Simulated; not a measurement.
# Run report: Fe$_{3}$AgH$_{6}$S$_{2}$O$_{14}$, field-gradient calculation (part 1 of 2)

The run: field-gradient calculation of Fe$_{3}$AgH$_{6}$S$_{2}$O$_{14}$ (26 atoms in the cell). Method and program: DFT, PBE, plane-wave PAW, default files, scalar-relativistic, spin-polarised.

It belongs to a series of runs on one base structure; here: antiparallel start moments at the relaxed positions.

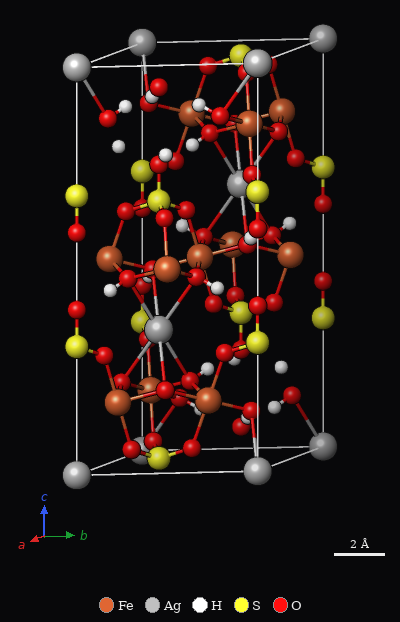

The input geometry (ball-and-stick view of the cell 3 times as large as that of the calculation, set on its symmetry axes, seen slightly off an axis).

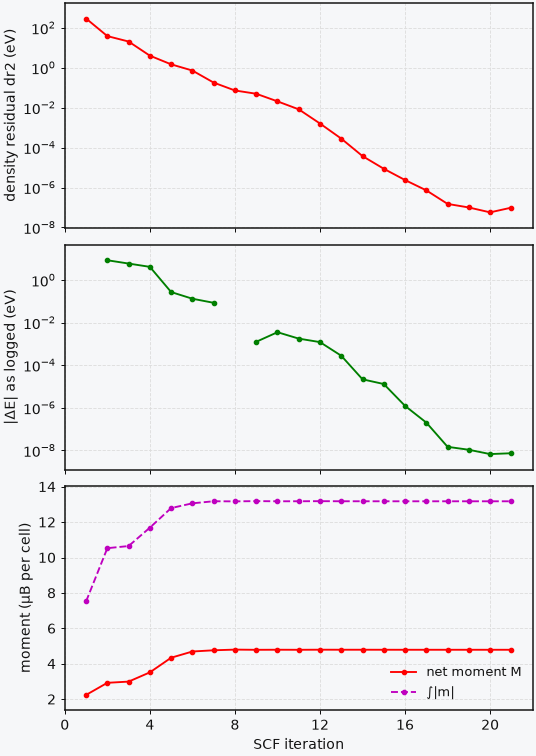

Convergence of the self-consistent field: density residual dr2, size of the energy change and magnetic moment against the SCF iteration. The residual falls almost steadily, with no more than small rises. The net moment goes from 2.2 to 4.8 μB per cell.

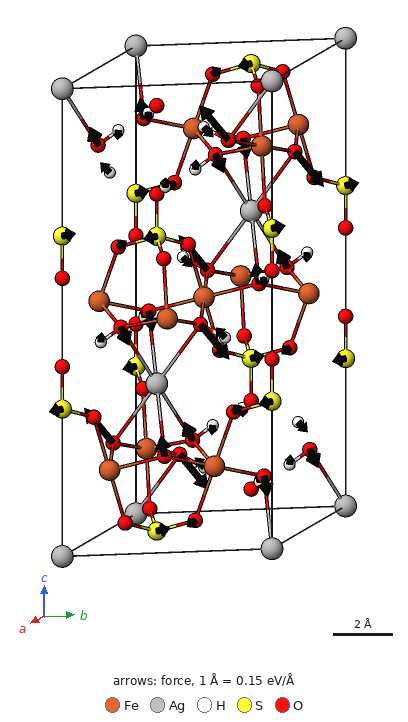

Forces on the atoms as black arrows (ball-and-stick view of the cell 3 times as large as that of the calculation, set on its symmetry axes, seen slightly off an axis). The largest act on O21, O25 (0.24 eV/Å); O22, O23, O24, O26 (0.11 eV/Å); S11, S12 (0.08 eV/Å); H5, H9 (0.07 eV/Å). Atoms are counted from 1 in the order of the input and aren't labelled in the picture. The geometry is not a stationary point of this energy.

The input and output of the run follow.

**Input file**
```yaml
crystal:
  lattice:
    - [3.665, 2.1159887366, 5.499]
    - [-3.665, 2.1159887366, 5.499]
    - [0.0, -4.2319774732, 5.499]
  atoms:
    - { symbol: Fe, position: [0.5, 0.0, 0.0], spin: 5.0 }
    - { symbol: Fe, position: [0.0, 0.5, 0.0], spin: 5.0 }
    - { symbol: Fe, position: [0.0, 0.0, 0.5], spin: -5.0 }
    - { symbol: Ag, position: [0.0, 0.0, 0.0] }
    - { symbol: H, position: [0.3076838245, 0.3076838245, 0.7148036735] }
    - { symbol: H, position: [0.7148036735, 0.3076838245, 0.3076838245] }
    - { symbol: H, position: [0.3076838245, 0.7148036735, 0.3076838245] }
    - { symbol: H, position: [0.2851963265, 0.6923161755, 0.6923161755] }
    - { symbol: H, position: [0.6923161755, 0.6923161755, 0.2851963265] }
    - { symbol: H, position: [0.6923161755, 0.2851963265, 0.6923161755] }
    - { symbol: S, position: [0.3151183423, 0.3151183423, 0.3151183423] }
    - { symbol: S, position: [0.6848816577, 0.6848816577, 0.6848816577] }
    - { symbol: O, position: [0.4054890506, 0.4054890506, 0.4054890506] }
    - { symbol: O, position: [0.5945109494, 0.5945109494, 0.5945109494] }
    - { symbol: O, position: [0.5086801644, 0.1742867555, 0.1742867555] }
    - { symbol: O, position: [0.1742867555, 0.5086801644, 0.1742867555] }
    - { symbol: O, position: [0.1742867555, 0.1742867555, 0.5086801644] }
    - { symbol: O, position: [0.8257132445, 0.8257132445, 0.4913198356] }
    - { symbol: O, position: [0.8257132445, 0.4913198356, 0.8257132445] }
    - { symbol: O, position: [0.4913198356, 0.8257132445, 0.8257132445] }
    - { symbol: O, position: [0.2604574759, 0.2604574759, 0.8817665584] }
    - { symbol: O, position: [0.8817665584, 0.2604574759, 0.2604574759] }
    - { symbol: O, position: [0.2604574759, 0.8817665584, 0.2604574759] }
    - { symbol: O, position: [0.1182334416, 0.7395425241, 0.7395425241] }
    - { symbol: O, position: [0.7395425241, 0.7395425241, 0.1182334416] }
    - { symbol: O, position: [0.7395425241, 0.1182334416, 0.7395425241] }
magnetization:
  spin_polarized: true
kpoints:
  mp_grid: { grid: [6, 6, 6] }
scf:
  occupations: { method: fermi_dirac, width: 0.05 }
hamiltonian:
  xc: pbe
  pseudopotentials: { kind: paw }
output:
  forces: true
  stress: true
  populations: true
  efg:
    quadrupole_moments_barn: { Fe: 0.16, H: 0.00285783, S: -0.0694, O: -0.02558 }
    contact_densities: true
```

Run as:
```bash
dft run input.yaml --threads 2 --pin off --max-ram 5120MiB --backend cpu --events-out ev --progress --plain --runs-dir out
```

**The program's output**
```
Warning: where an SCF of this run starts from atoms to list the orders of its open shells, Fe (sites 0, 1, from 0) starts with 4.00 μB on its 3d shell, in the place of the 5.00 μB that the deck gives it: its open shells can hold no more by Hund's first rule. To start from spheres of the given moment, type scf.initial_density.shell_occupations: []
Warning: where an SCF of this run starts from atoms to list the orders of its open shells, Fe (site 2, from 0) starts with -4.00 μB on its 3d shell, in the place of the -5.00 μB that the deck gives it: its open shells can hold no more by Hund's first rule. To start from spheres of the given moment, type scf.initial_density.shell_occupations: []
Ag: output.efg is read without spin–orbit coupling, which moves field gradients at and beside such atoms by some per cent and up to a factor of two; PAW files take it under magnetization.noncollinear and magnetization.spin_orbit
Engine: dft, aarch64-unknown-linux-gnu
Pseudopotentials: kind: paw
Pseudopotential: Fe, paw, valence charge 16, recommended cutoff 420 eV (normal), Fe.paw
Pseudopotential: Ag, paw, valence charge 19, recommended cutoff 420 eV (normal), Ag.paw
Pseudopotential: H, paw, valence charge 1, recommended cutoff 420 eV (normal), H.paw
Pseudopotential: S, paw, valence charge 6, recommended cutoff 420 eV (normal), S.paw
Pseudopotential: O, paw, valence charge 6, recommended cutoff 420 eV (normal), O.paw
Functional definition: PBE
  parameter kappa = 0.804
  parameter beta = 0.06672455060314922
  exchange = pbe_x(kappa = kappa, mu = beta*pi^2/3)
  correlation = pbe_c(beta = beta)
Crystal: 26 atoms, lattice volume = 255.872 Å³
Basis set: ecut = 420 eV, 5023 PW (Γ), exchange–correlation on 96×96×96 points (8 copies of the dense FFT grid, shifted against one another)
Bands: 118, of which v1, the nominal top of the filled ones, is band 85 counted from 1 (84 counted from 0)
Symmetry: 4 space group operations
Space group: C2/m (ITA 12), of the structure as read, at distance tolerance 6.3e-5 Å
Magnetic group: BNS 12.58 (UNI 65), of the structure as read, at distance tolerance 6.3e-5 Å
k-points: 68 of 216
Non-local potential: Fe, projectors of the file, l = 0: 3, l = 1: 2, l = 2: 3, l = 3: 1
Non-local potential: Ag, projectors of the file, l = 0: 3, l = 1: 2, l = 2: 2, l = 3: 1
Non-local potential: H, projectors of the file, l = 0: 2, l = 1: 1
Non-local potential: S, projectors of the file, l = 0: 2, l = 1: 2, l = 2: 2
Non-local potential: O, projectors of the file, l = 0: 2, l = 1: 2, l = 2: 1
PAW form: soft (Blöchl's): semilocal exchange-correlation on the pseudo side does not see the compensation charge
PAW one-centre angular grid: Fe, 590 points (default); XC on 64 Gauss nodes
PAW one-centre angular grid: Ag, 590 points (default); XC on 64 Gauss nodes
PAW one-centre angular grid: H, 110 points (default); XC on 64 Gauss nodes
PAW one-centre angular grid: S, 110 points (default); XC on 64 Gauss nodes
PAW one-centre angular grid: O, 110 points (default); XC on 64 Gauss nodes
Initial density: superposition of atomic densities (chi_scale 0.1, normalization cell, long waves kept (reshape's long-wave potential 0.58 eV rms))
Starting moments: Σ|m| = 15 μB on 3 of 26 sites
Initial wavefunctions: pseudopotential atomic-orbital guess
Functional: x = pbe(κ = 0.804, μ = 0.2195149727645171), c = pbe(β = 0.06672455060314922)
SCF iter   1: F=—  HF=-30889.083674 eV  |F-HF|=—  |Δ(HF+E_count)|=         —  Δρ=1.58e-1 (↑1.31e-1 ↓1.58e-1)  dr2=2.94e2  dr2_m=8.09e0  M=2.238 μB ∫|m|=7.518 μB  β_m=0.30  ethr=3.10e-3  ⟨swp⟩=5.9  Hψ=66551  notcnv=0  defer=457
Mixer restart at iter 1: flushing history
preconditioner: auto → Kerker (q_TF=auto, 2.546 Å⁻¹)  [metal: Δε(μ)=0.000 eV  Ē_g=15.197 eV  σ=0.050 eV  W_gap=0.00  n_scr=64 (ndim 8)  ℏωp=27.2 eV  f_vac=0.025  D(μ)=24.18/eV (n_scr^D=318)]
spin=Collinear: Kerker preconditioning applied to the charge; magnetization (m = ρ↑ − ρ↓) channel mixes plain (no charge-response kernel on spin).
SCF iter   2: F=—  HF=-30880.540053 eV  |F-HF|=—  |Δ(HF+E_count)|=    8.54e0  Δρ=4.98e-2 (↑4.91e-2 ↓4.98e-2)  dr2=3.87e1  dr2_m=4.31e-1  M=2.923 μB ∫|m|=10.527 μB  β_m=0.31  ethr=3.10e-3  ⟨swp⟩=4.0  Hψ=36291  notcnv=0  defer=3254
SCF iter   3: F=—  HF=-30874.572515 eV  |F-HF|=—  |Δ(HF+E_count)|=    5.97e0  Δρ=3.09e-2 (↑2.97e-2 ↓3.09e-2)  dr2=2.07e1  dr2_m=2.21e-1  M=2.991 μB ∫|m|=10.647 μB  β_m=0.48  ethr=3.10e-3  ⟨swp⟩=2.7  Hψ=27547  notcnv=0  defer=3288
SCF iter   4: F=—  HF=-30870.391218 eV  |F-HF|=—  |Δ(HF+E_count)|=    4.18e0  Δρ=1.95e-2 (↑1.73e-2 ↓1.95e-2)  dr2=4.04e0  dr2_m=4.84e-1  M=3.513 μB ∫|m|=11.686 μB  β_m=0.74  ethr=3.10e-3  ⟨swp⟩=3.0  Hψ=27685  notcnv=0  defer=3291
SCF iter   5: F=—  HF=-30870.116804 eV  |F-HF|=—  |Δ(HF+E_count)|=   2.74e-1  Δρ=1.92e-2 (↑1.27e-2 ↓1.92e-2)  dr2=1.49e0  dr2_m=3.42e-1  M=4.340 μB ∫|m|=12.792 μB  β_m=0.87  ethr=2.39e-3  ⟨swp⟩=2.0  Hψ=19401  notcnv=0  defer=3316
SCF iter   6: F=—  HF=-30869.983366 eV  |F-HF|=—  |Δ(HF+E_count)|=   1.33e-1  Δρ=1.00e-2 (↑9.18e-3 ↓1.00e-2)  dr2=7.26e-1  dr2_m=1.40e-2  M=4.691 μB ∫|m|=13.060 μB  β_m=0.79  ethr=8.83e-4  ⟨swp⟩=2.5  Hψ=29039  notcnv=0  defer=3316
SCF iter   7: F=—  HF=-30869.897772 eV  |F-HF|=—  |Δ(HF+E_count)|=   8.56e-2  Δρ=5.05e-3 (↑5.05e-3 ↓3.05e-3)  dr2=1.81e-1  dr2_m=9.01e-3  M=4.760 μB ∫|m|=13.177 μB  β_m=0.76  ethr=4.29e-4  ⟨swp⟩=2.5  Hψ=30258  notcnv=0  defer=3312
SCF iter   8: F=—  HF=-30869.879652 eV  |F-HF|=—  |Δ(HF+E_count)|=         —  Δρ=2.53e-3 (↑2.53e-3 ↓1.96e-3)  dr2=7.30e-2  dr2_m=1.92e-3  M=4.798 μB ∫|m|=13.170 μB  β_m=0.76  ethr=1.07e-4  ⟨swp⟩=2.5  Hψ=27721  notcnv=0  defer=3312
Mixer restart at iter 8: flushing history
SCF iter   9: F=—  HF=-30869.880914 eV  |F-HF|=—  |Δ(HF+E_count)|=   1.26e-3  Δρ=2.24e-3 (↑1.79e-3 ↓2.24e-3)  dr2=5.00e-2  dr2_m=7.50e-4  M=4.787 μB ∫|m|=13.185 μB  β_m=0.66  ethr=4.32e-5  ⟨swp⟩=2.1  Hψ=29705  notcnv=0  defer=3312
SCF iter  10: F=—  HF=-30869.877356 eV  |F-HF|=—  |Δ(HF+E_count)|=   3.56e-3  Δρ=7.30e-4 (↑7.30e-4 ↓6.78e-4)  dr2=2.08e-2  dr2_m=1.72e-4  M=4.791 μB ∫|m|=13.175 μB  β_m=0.83  ethr=2.96e-5  ⟨swp⟩=2.0  Hψ=28451  notcnv=0  defer=3312
SCF iter  11: F=—  HF=-30869.875577 eV  |F-HF|=—  |Δ(HF+E_count)|=   1.78e-3  Δρ=5.45e-4 (↑5.39e-4 ↓5.45e-4)  dr2=8.29e-3  dr2_m=1.73e-5  M=4.788 μB ∫|m|=13.177 μB  β_m=0.78  ethr=1.23e-5  ⟨swp⟩=1.9  Hψ=19707  notcnv=0  defer=3312
SCF iter  12: F=—  HF=-30869.874362 eV  |F-HF|=—  |Δ(HF+E_count)|=   1.22e-3  Δρ=4.56e-4 (↑2.14e-4 ↓4.56e-4)  dr2=1.61e-3  dr2_m=6.04e-5  M=4.793 μB ∫|m|=13.182 μB  β_m=0.76  ethr=4.91e-6  ⟨swp⟩=2.5  Hψ=25586  notcnv=0  defer=3312
SCF iter  13: F=—  HF=-30869.874082 eV  |F-HF|=—  |Δ(HF+E_count)|=   2.79e-4  Δρ=2.22e-4 (↑2.22e-4 ↓1.25e-4)  dr2=2.82e-4  dr2_m=9.57e-6  M=4.791 μB ∫|m|=13.177 μB  β_m=0.73  ethr=9.51e-7  ⟨swp⟩=2.0  Hψ=28237  notcnv=0  defer=3312
SCF iter  14: F=—  HF=-30869.874061 eV  |F-HF|=—  |Δ(HF+E_count)|=   2.18e-5  Δρ=8.20e-5 (↑8.20e-5 ↓3.11e-5)  dr2=3.76e-5  dr2_m=3.22e-6  M=4.791 μB ∫|m|=13.176 μB  β_m=0.81  ethr=1.67e-7  ⟨swp⟩=2.0  Hψ=26519  notcnv=0  defer=3312
SCF iter  15: F=—  HF=-30869.874074 eV  |F-HF|=—  |Δ(HF+E_count)|=   1.31e-5  Δρ=3.83e-5 (↑1.94e-5 ↓3.83e-5)  dr2=8.71e-6  dr2_m=8.24e-7  M=4.790 μB ∫|m|=13.175 μB  β_m=0.91  ethr=2.22e-8  ⟨swp⟩=2.5  Hψ=23850  notcnv=0  defer=3312
SCF iter  16: F=—  HF=-30869.874075 eV  |F-HF|=—  |Δ(HF+E_count)|=   1.23e-6  Δρ=1.41e-5 (↑1.41e-5 ↓1.34e-5)  dr2=2.37e-6  dr2_m=4.29e-8  M=4.789 μB ∫|m|=13.175 μB  β_m=0.91  ethr=5.15e-9  ⟨swp⟩=2.0  Hψ=26309  notcnv=0  defer=3312
SCF iter  17: F=—  HF=-30869.874075 eV  |F-HF|=—  |Δ(HF+E_count)|=   2.02e-7  Δρ=8.18e-6 (↑6.50e-6 ↓8.18e-6)  dr2=7.21e-7  dr2_m=1.94e-8  M=4.789 μB ∫|m|=13.175 μB  β_m=0.86  ethr=1.40e-9  ⟨swp⟩=2.0  Hψ=27220  notcnv=0  defer=3312
SCF iter  18: F=—  HF=-30869.874075 eV  |F-HF|=—  |Δ(HF+E_count)|=   1.47e-8  Δρ=3.94e-6 (↑3.26e-6 ↓3.94e-6)  dr2=1.51e-7  dr2_m=1.61e-8  M=4.789 μB ∫|m|=13.175 μB  β_m=0.93  ethr=4.27e-10  ⟨swp⟩=2.0  Hψ=26202  notcnv=0  defer=3312
SCF iter  19: F=—  HF=-30869.874075 eV  |F-HF|=—  |Δ(HF+E_count)|=   1.07e-8  Δρ=3.71e-6 (↑2.11e-6 ↓3.71e-6)  dr2=1.00e-7  dr2_m=4.62e-9  M=4.789 μB ∫|m|=13.175 μB  β_m=0.88  ethr=8.93e-11  ⟨swp⟩=2.0  Hψ=26273  notcnv=0  defer=3312
SCF iter  20: F=—  HF=-30869.874075 eV  |F-HF|=—  |Δ(HF+E_count)|=   6.71e-9  Δρ=3.41e-6 (↑3.41e-6 ↓1.57e-6)  dr2=5.70e-8  dr2_m=3.17e-9  M=4.789 μB ∫|m|=13.175 μB  β_m=0.92  ethr=5.92e-11  ⟨swp⟩=13.3  Hψ=88812  notcnv=0
SCF iter  21: F=-30869.874075 eV  HF=-30869.874075 eV  |F-HF|=9.22e-8  |Δ(HF+E_count)|=   7.35e-9  Δρ=3.33e-6 (↑3.33e-6 ↓3.13e-6)  dr2=9.84e-8  dr2_m=6.37e-9  M=4.789 μB ∫|m|=13.175 μB  ethr=3.37e-11  ⟨swp⟩=2.0  Hψ=46267  notcnv=0
SCF 1 converged in 21 iterations: F = -30869.874075 eV  dr2 = 9.84e-8
  greatest PAW one-centre occupation: 1.003 electrons in one spin orbital (limit 2), on the Fe atom at site 2 (counted from 0), in its partial waves of l = 1
SCF converged after 21 iterations
Magnetization: 4.7894 μB (86.8947 up, 82.1053 down)
Absolute magnetization: 13.1806 μB (∫|ρ↑−ρ↓|, with the PAW one-centre terms)
Spin contamination: 4.4953 ħ² per cell (⟨S²⟩ above its minimum at these occupations)
Per-site moments (μB) at R_I (Å): [(3.6766939394942897, 0.8188986530826774), (3.6766939394942884, 0.8188986530826774), (-3.6251346576920596, 0.8188986530854924), (0.012279093529348886, 1.1275436766033353), (0.004034559174237205, 0.40848522826720135), (0.00010278658064557442, 0.40848522826477246), (0.00010278658064555371, 0.40848522826477246), (0.00010278658064555376, 0.40848522826477285), (0.004034559174237247, 0.4084852282672018), (0.00010278658064555944, 0.40848522826477285), (0.002501422553742523, 0.6149737996153536), (0.002501422553742423, 0.6149737996153536), (0.011658987696355472, 0.6149737996153536), (0.011658987696355391, 0.6149737996153536), (0.0611621294500907, 0.6170077544228169), (0.06116212945009077, 0.6170077544228169), (-0.04796990338899374, 0.6170077544267359), (-0.047969903388993713, 0.6170077544267359), (0.06116212945009093, 0.6170077544228169), (0.06116212945009079, 0.6170077544228169), (0.08440349857006565, 0.40848522826720135), (0.003712051315467666, 0.40848522826477246), (0.003712051315467672, 0.40848522826477246), (0.0037120513154676876, 0.40848522826477285), (0.08440349857006581, 0.4084852282672018), (0.003712051315467678, 0.40848522826477285)]
Free energy (F): -30869.874075 eV
Harris-Foulkes:  -30869.874075 eV  (|F-HF|=9.22e-8)
Internal energy: -30869.847440 eV  (E = F + TS)
E sigma→0 (E₀):  -30869.860758 eV
Entropy (-TS):   -0.026635 eV (-1.024 meV/atom)
Fermi energy:    6.577062 eV
--- Per-component energies (eV) ---
  E_band       = -1972.488616
  E_kinetic    = 4314.786353
  E_local      = -19389.186443  (includes V_loc(G=0)·N_el)
  E_nonlocal   = 1499.423871
  E_hartree    = 7834.341787
  E_xc         = -1805.142555
  E_vxc        = -2233.948618  (∫ρ·V_xc dr)
  E_paw        = -11429.401358  (= ΣΔE_a)
  E_vpaw       = -1832.277074  (= ΣTr[D̂ρ^β])
  E_aug_tail   = 0.030695  (compensation charges beyond the density's cutoff)
  E_ewald      = -11894.699789
  E_smearing   = -0.026635  (= −TS)
  E_closure    = 0.000000  (closes the sum)
  Σ components = -30869.874075   (vs F -30869.874075, Δ=0.00e0)
```

Time and hardware: the run behind this (26 atoms in its input) took 7.4 min (wall time) on 2 threads of Arm Neoverse V2, with a peak memory of 2.7 GiB. The host was shared, and the program was a development build.
